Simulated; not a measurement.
**Moving the knobs of a GW run on HfNCl (layers cut from the bulk crystal)**

Aim: change settings of a G0W0 run on HfNCl (layers cut from the bulk crystal) and see what moves.

Main program and level: unnamed code; G0W0 on PBE, plane waves, PAW; PAW set soft_1.

### 1. Starting point

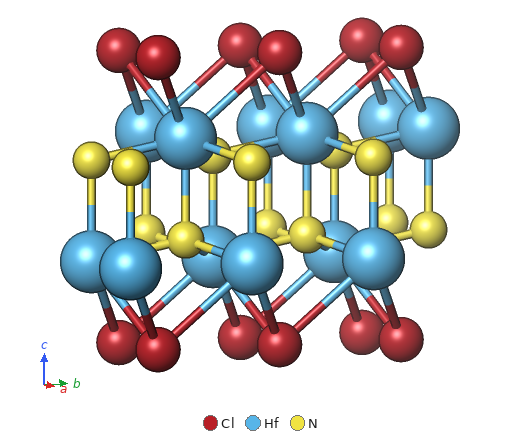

The starting structure, seen from the side, with the c axis up (chlorine red, hafnium blue, nitrogen yellow). 2×3×1 cells are drawn.

The cell holds 6 atoms: 2 Cl, 2 Hf and 2 N. Cell: a = 3.575 Å, b = 3.575 Å, c = 35.700 Å, α = 90.0°, β = 90.0°, γ = 120.0°. It derives from HfNCl. Vacuum lies along c.

Structure file:

```cif
data_structure
_symmetry_space_group_name_H-M 'P 1'
_symmetry_Int_Tables_number 1
_cell_length_a 3.5746
_cell_length_b 3.5746
_cell_length_c 35.7000
_cell_angle_alpha 90.000
_cell_angle_beta 90.000
_cell_angle_gamma 120.000
_cell_volume 395.04
loop_
_atom_site_label
_atom_site_type_symbol
_atom_site_fract_x
_atom_site_fract_y
_atom_site_fract_z
_atom_site_occupancy
Cl1 Cl 0.60860 0.39140 0.41261 1
Hf2 Hf 0.94193 0.05807 0.46340 1
N3 N 0.27527 0.72473 0.47593 1
N4 N 0.94193 0.05807 0.52407 1
Hf5 Hf 0.27527 0.72473 0.53660 1
Cl6 Cl 0.60860 0.39140 0.58739 1
```

The structure was relaxed with PBE-D3(BJ). The runs that relaxed it are not among those shown. Spin-orbit coupling is left out unless a step names it. The Coulomb interaction is cut off across the vacuum.

### 2. The base run: 6×6×1 mesh, 218 empty bands, screening to 39 eV, PAW set soft_1 files

G0W0 replaces the xc potential by the self-energy, built once from these orbitals. Only a window of levels is corrected, while the sums run over the empty bands that the input names. This step takes PAW set soft_1 files.

Contents of input.yaml:

```yaml
crystal:
  lattice:
    - [3.5745666342, 0.0, 0.0]
    - [-1.7872833171, 3.0956655128, 0.0]
    - [0.0, 0.0, 35.7]
  atoms:
    - { symbol: Cl, position: [0.6085988833, 0.3914011167, 0.4126051116] }
    - { symbol: Hf, position: [0.9419322167, 0.0580677833, 0.4633982481] }
    - { symbol: "N", position: [0.27526555, 0.72473445, 0.4759285467] }
    - { symbol: "N", position: [0.9419322167, 0.0580677833, 0.5240714533] }
    - { symbol: Hf, position: [0.27526555, 0.72473445, 0.5366017519] }
    - { symbol: Cl, position: [0.6085988833, 0.3914011167, 0.5873948884] }
  periodic: [true, true, false]
kpoints:
  mp_grid: { grid: [6, 6, 1] }
hamiltonian:
  xc: pbe
  pseudopotentials: { kind: paw, paw: { folder: soft_1 } }
scf:
  occupations: { method: fixed }
gw:
  n_empty_bands: 218
  ecut_chi: 39.0
  qp_bands: [v2, c2]
  qp_kpoints: band_edges
  screening: { model: contour_deformation }
```

Started as:

```bash
$ dft run input.yaml --threads 4 --pin off --max-ram 17510MiB --backend cpu --events-out ev --progress --plain --runs-dir out
```

Numbers of over 12 decimals in the logs are rounded to 6 here.

Log:

```text
Engine: dft, aarch64-unknown-linux-gnu
Pseudopotentials: kind: paw
Pseudopotential: Cl, paw, valence charge 7, recommended cutoff 420 eV (normal), soft_1/Cl.paw
Pseudopotential: Hf, paw, valence charge 26, recommended cutoff 420 eV (normal), soft_1/Hf.paw
Pseudopotential: N, paw, valence charge 5, recommended cutoff 420 eV (normal), soft_1/N.paw
Functional definition: PBE
  parameter kappa = 0.804
  parameter beta = 0.066725
  exchange = pbe_x(kappa = kappa, mu = beta*pi^2/3)
  correlation = pbe_c(beta = beta)
Crystal: 6 atoms, lattice volume = 395.044 Å³
Basis set: ecut = 420 eV, 7613 PW (Γ)
Bands: 46, of which v1, the nominal top of the filled ones, is band 38 counted from 1 (37 counted from 0)
Symmetry: 12 space group operations
Space group: P-3m1 (ITA 164), of the structure as read, at distance tolerance 7.3e-5 Å
k-points: 7 of 36
Non-local potential: Cl, projectors of the file, l = 0: 2, l = 1: 2, l = 2: 1
Non-local potential: Hf, projectors of the file, l = 0: 3, l = 1: 2, l = 2: 2, l = 3: 3
Non-local potential: N, projectors of the file, l = 0: 2, l = 1: 2, l = 2: 1
PAW form: soft (Blöchl's): semilocal exchange-correlation on the pseudo side does not see the compensation charge
PAW one-centre angular grid: Cl, 110 points (default); XC on 64 Gauss nodes
PAW one-centre angular grid: Hf, 590 points (default); XC on 64 Gauss nodes
PAW one-centre angular grid: N, 110 points (default); XC on 64 Gauss nodes
Initial density: superposition of atomic densities (neutral atoms: chi_scale 0, normalization atom)
Initial wavefunctions: pseudopotential atomic-orbital guess
Functional: x = pbe(κ = 0.804, μ = 0.219515), c = pbe(β = 0.066725)
SCF iter   1: F=—  HF=-34389.671018 eV  |F-HF|=—  |Δ(HF+E_count)|=         —  Δρ=7.15e-2  dr2=2.80e1  ethr=3.10e-3  ⟨swp⟩=6.7  Hψ=1547  notcnv=0  defer=41
preconditioner: auto → Resta (q_TF=auto, 2.073 Å⁻¹)  ε∞=1.9  [insulator: Δε(μ)=2.886 eV  Ē_g=16.730 eV  n_scr=52 (ndim 8)  ℏωp=15.9 eV  f_vac=0.739  ε∞_Penn≈1.9  vacuum switching on, ρ_ref=2.0e-2 e/Å³]
SCF iter   2: F=—  HF=-34383.666235 eV  |F-HF|=—  |Δ(HF+E_count)|=    6.00e0  Δρ=4.18e-2  dr2=6.17e0  ethr=3.10e-3  ⟨swp⟩=5.0  Hψ=934  notcnv=0  defer=42
SCF iter   3: F=—  HF=-34382.369668 eV  |F-HF|=—  |Δ(HF+E_count)|=    1.30e0  Δρ=1.14e-2  dr2=3.89e-1  ethr=3.10e-3  ⟨swp⟩=3.9  Hψ=790  notcnv=0  defer=42
SCF iter   4: F=—  HF=-34382.349656 eV  |F-HF|=—  |Δ(HF+E_count)|=   2.00e-2  Δρ=3.59e-3  dr2=1.00e-1  ethr=5.12e-4  ⟨swp⟩=4.0  Hψ=707  notcnv=0  defer=42
SCF iter   5: F=—  HF=-34382.334797 eV  |F-HF|=—  |Δ(HF+E_count)|=   1.49e-2  Δρ=1.11e-3  dr2=7.31e-3  ethr=1.32e-4  ⟨swp⟩=4.4  Hψ=614  notcnv=0  defer=42
[...]
SCF 1 converged in 10 iterations: F = -34382.333239 eV  dr2 = 6.43e-8
[...]
NSCF: frozen V_eff on 7 k-points
G₀W₀ screening: q 1/7
[... further progress lines ...]
SCF converged after 10 iterations
Free energy (F): -34382.333239 eV
Harris-Foulkes:  -34382.333239 eV  (|F-HF|=3.43e-8)
Internal energy: -34382.333239 eV  (E = F + TS)
E sigma→0 (E₀):  -34382.333239 eV
Fermi energy:    -6.706743 eV
--- Per-component energies (eV) ---
  E_band       = -1586.208971
  E_kinetic    = 1377.308577
  E_local      = -338379.101887  (includes V_loc(G=0)·N_el)
  E_nonlocal   = 256.054552
  E_hartree    = 168111.060320
  E_xc         = -867.722647
  E_vxc        = -894.477669  (∫ρ·V_xc dr)
  E_paw        = -16971.248340  (= ΣΔE_a)
  E_vpaw       = -168.099965  (= ΣTr[D̂ρ^β])
  E_aug_tail   = 0.002032  (compensation charges beyond the density's cutoff)
  E_ewald      = 152091.314154
  E_smearing   = -0.000000  (= −TS)
  E_closure    = -0.000000  (closes the sum)
  Σ components = -34382.333239   (vs F -34382.333239, Δ=0.00e0)
--- Band table (eV; the first three rows and the last of 7) ---
  k-point 0: bands = [... 34 lower, -7.9931, -7.9463, -7.9463, -6.7067, -3.1974, -3.1974, -2.7174, -2.0833, ... 4 higher]
  k-point 1: bands = [... 34 lower, -8.3624, -8.3297, -7.9855, -6.8453, -3.0338, -3.0185, -2.4751, -1.8678, ... 4 higher]
  k-point 2: bands = [... 34 lower, -8.6345, -8.1818, -7.8216, -7.2130, -2.6826, -2.6551, -2.0884, -1.4986, ... 4 higher]
  k-point 6: bands = [... 34 lower, -8.8953, -7.9924, -7.9924, -6.8753, -4.3360, -3.1445, -1.3778, -1.3778, ... 4 higher]
  ° read free of the cell's end (the report's vacuum.weakly_bound_levels)
--- G₀W₀: contour deformation, 6 samples at zero and on the imaginary axis and 2 off it, 36 q-points, 218 empty bands' worth ---
  eigenvalues of the whole cell's RPA ε∞ on this k-mesh (on a slab, of 1 + 4πα/V) = 1.1924, 2.1804, 2.1804; static W/v taken at q = 0 is 0.610798
  gw.qp_kpoints: band_edges: 7 of 7 stored k-points solved, in 1 pass; an edge of the gap read off the rows below is read off those points alone
    ik  band        ε_KS         Σx   Σc(E_QP)       V_xc       Z   E_QP_lin       E_QP  E_QP is
     0    37     -7.9463   -21.7507     3.2126   -17.7788  0.7823    -8.7145    -8.7057  root
     0    38     -6.7067   -20.9111     2.8542   -17.9002  0.7845    -6.8637    -6.8634  root
     0    39     -3.1974   -11.0325    -4.2333   -16.6016  0.8033    -1.8352    -1.8617  root
     0    40     -3.1974   -11.0325    -4.2333   -16.6016  0.8033    -1.8352    -1.8617  root
     1    37     -7.9855   -21.6161     3.2088   -17.7479  0.7802    -8.6515    -8.6449  root
     1    38     -6.8453   -21.1941     2.9138   -18.0697  0.7831    -7.0564    -7.0558  root
     1    39     -3.0338   -11.0316    -3.9518   -16.2943  0.8049    -1.6985    -1.7230  root
     1    40     -3.0185   -11.4412    -4.1696   -16.9657  0.8014    -1.6358    -1.6637  root
[...]
6    37     -7.9924   -21.6172     3.3893   -17.9082  0.7703    -8.3138    -8.3122  root
     6    38     -6.8753   -22.3422     3.3239   -18.9496  0.7808    -6.9441    -6.9440  root
     6    39     -4.3360   -11.7482    -3.2941   -16.2631  0.8100    -3.0984    -3.1152  root
     6    40     -3.1445   -11.1111    -4.0117   -16.3974  0.8048    -1.8462    -1.8698  root
```

It took 62 s on 4 threads of Arm Neoverse V2, shared host; peak memory 1.7 GiB.

Numbers from this step:

```
bands summed                                 : 256
plane waves in the screening matrix          : 211
q-points in the mesh                         : 36
G0W0 gap on the mesh                         : 3.748 eV
k of the valence top                         : 0, 0, 0
k of the conduction bottom                   : 0.3333, 0.3333, 0
starting gap on the mesh                     : 2.371 eV
Z at the valence top                         : 0.7845
Z at the conduction bottom                   : 0.8100
least direct G0W0 gap on the computed points : 3.829 eV
```

The gap on the mesh goes from 2.37 eV to 3.75 eV, a correction of +1.38 eV. Between the two edge states, bare exchange in place of the xc potential would open the gap by 7.53 eV, and correlation takes back 6.15 eV.

### 3. Variant: frequency model

input.yaml: that of step 2 with these lines changed.

```diff
@@ -25,2 +25,2 @@
   qp_kpoints: band_edges
-  screening: { model: contour_deformation }
+  screening: { model: godby_needs }
```

Log:

```text
[...]
Crystal: 6 atoms, lattice volume = 395.044 Å³
Basis set: ecut = 420 eV, 7613 PW (Γ)
Bands: 46, of which v1, the nominal top of the filled ones, is band 38 counted from 1 (37 counted from 0)
[... 1 set-up line as in the run before ...]
[...]
k-points: 7 of 36
[...]
SCF iter   1: F=—  HF=-34389.671018 eV  |F-HF|=—  |Δ(HF+E_count)|=         —  Δρ=7.15e-2  dr2=2.80e1  ethr=3.10e-3  ⟨swp⟩=6.7  Hψ=1547  notcnv=0  defer=41
[...]
SCF iter  10: F=-34382.333239 eV  HF=-34382.333239 eV  |F-HF|=3.43e-8  |Δ(HF+E_count)|=   2.71e-7  Δρ=4.96e-6  dr2=6.43e-8  ethr=1.32e-10  ⟨swp⟩=21.3  Hψ=2469  notcnv=0
SCF 1 converged in 10 iterations: F = -34382.333239 eV  dr2 = 6.43e-8
[...]
NSCF: frozen V_eff on 7 k-points
G₀W₀ screening: q 1/7
[... further progress lines ...]
SCF converged after 10 iterations
Free energy (F): -34382.333239 eV
[...]
Internal energy: -34382.333239 eV  (E = F + TS)
E sigma→0 (E₀):  -34382.333239 eV
Fermi energy:    -6.706743 eV
[...]
--- Band table (eV; the first three rows and the last of 7) ---
  k-point 0: bands = [... 34 lower, -7.9931, -7.9463, -7.9463, -6.7067, -3.1974, -3.1974, -2.7174, -2.0833, ... 4 higher]
  k-point 1: bands = [... 34 lower, -8.3624, -8.3297, -7.9855, -6.8453, -3.0338, -3.0185, -2.4751, -1.8678, ... 4 higher]
  k-point 2: bands = [... 34 lower, -8.6345, -8.1818, -7.8216, -7.2130, -2.6826, -2.6551, -2.0884, -1.4986, ... 4 higher]
  k-point 6: bands = [... 34 lower, -8.8953, -7.9924, -7.9924, -6.8753, -4.3360, -3.1445, -1.3778, -1.3778, ... 4 higher]
  ° read free of the cell's end (the report's vacuum.weakly_bound_levels)
--- G₀W₀: ω_p = 39.2032 eV, 36 q-points, 218 empty bands' worth ---
[...]
GN-PPA: 488350/1708765 pairs with Re ω̃² < 0 across q-mesh
[...]
0    37     -7.9463   -21.7507     3.1818   -17.7788  0.8156    -8.7408    -8.7364  root
     0    38     -6.7067   -20.9111     2.8498   -17.9002  0.8182    -6.8680    -6.8679  root
     0    39     -3.1974   -11.0325    -4.2123   -16.6016  0.8399    -1.8312    -1.8407  root
     0    40     -3.1974   -11.0325    -4.2123   -16.6016  0.8399    -1.8312    -1.8407  root
     1    37     -7.9855   -21.6161     3.1750   -17.7479  0.8145    -8.6813    -8.6787  root
     1    38     -6.8453   -21.1941     2.9031   -18.0697  0.8172    -7.0667    -7.0664  root
     1    39     -3.0338   -11.0316    -3.9276   -16.2943  0.8399    -1.6894    -1.6987  root
     1    40     -3.0185   -11.4412    -4.1386   -16.9657  0.8388    -1.6230    -1.6327  root
[...]
6    37     -7.9924   -21.6172     3.3445   -17.9082  0.8148    -8.3586    -8.3569  root
     6    38     -6.8753   -22.3422     3.3251   -18.9496  0.8145    -6.9429    -6.9428  root
     6    39     -4.3360   -11.7482    -3.2988   -16.2631  0.8394    -3.1136    -3.1199  root
     6    40     -3.1445   -11.1111    -3.9964   -16.3974  0.8394    -1.8453    -1.8545  root
```

Run time: 75 s. Hardware: 4 threads; peak memory 1.7 GiB.

The G0W0 gap on the mesh is 3.748 eV.

Against the base:

```csv
setting,base,variant
frequency model,contour deformation,plasmon pole
```

```csv
quantity,variant,base
starting gap on the mesh,2.371,2.371
G0W0 gap on the mesh,3.748,3.748
least direct G0W0 gap on the computed points,3.823,3.829
Z at the valence top,0.818,0.784
Z at the conduction bottom,0.839,0.810
```

### 4. Summary of results

| Item | Value |
| --- | --- |
| base | 3.75 eV, 62 s |
| frequency model | 3.75 eV, 75 s |

In words: Frequency model: the gap moves by −0.0002 eV. All runs here use a coarse mesh and modest cutoffs; they test settings and are not final values. Mesh or cutoff lie under what a gap needs, so these runs test behaviour and cost; their gaps are not to be quoted. The mesh in the plane is coarse for a sheet; gap and any exciton binding can still move on denser ones. The many-body steps are scalar-relativistic: spin-orbit coupling is not in them.

[Paths, hosts, dates, memory and timing lines, banners, echoed tables and standing remarks are left out of the program output.]

[Logs are printed without paths, hosts, clocks, repeated set-up lines and the standing remarks that a program may print on its own settings, such as how far it seeks lower states.]

[Runs of the session that timed out or met a known fault of the program may be left out.]

[Cells called generated may have been cut or substituted from an entry of the Crystallography Open Database or the Materials Project.]

[Hosts, paths, dates, database ids (printed as entryN), source tags and the programs' standing remarks are cut or masked in the printed files.]
